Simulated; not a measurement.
# Reflectivity of CdS

Hawleyite (CdS) in the cubic space group F4̄3m; a = 5.833 Å. The program computed the response with PBE, for independent particles, on a mesh of 8 × 8 × 8 k-points, with Gaussian lines of 0.17 eV full width. The curve follows from the dielectric function.

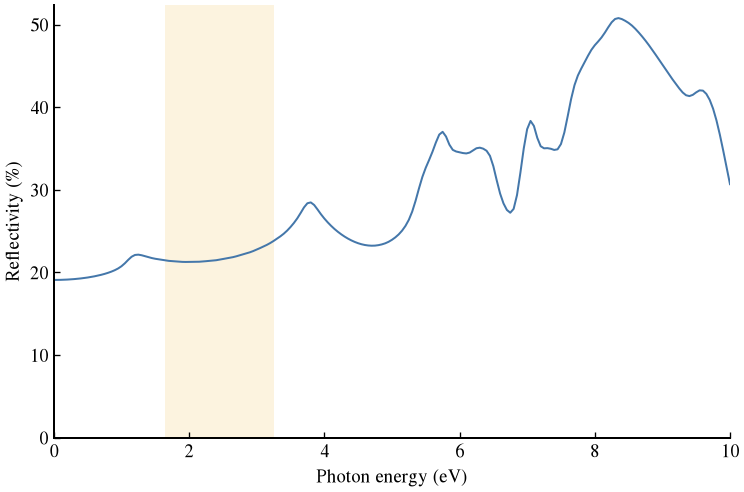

At normal incidence a surface in air reflects 19.1 % of light far below the gap, as long as the ions hold still. In the range shown reflectivity peaks at 8.3 eV with 51 %. Visible light is shaded.

Small bumps, above all near the onset, can be left over from the k-mesh. Excitons are missing, so measured absorption is stronger near its onset. Local fields are left out too. Since PBE tends to underestimate gaps, a measured spectrum probably starts at higher energy, and what the run absorbs below the true gap is an error of the functional.

Measured cost: 18 s on 4 threads of AMD EPYC (Zen 3), shared host (SCF and optical response, PBE, CdS, 2 atoms, k-mesh 7×7×7, cutoff 420 eV, dense mesh 8×8×8).
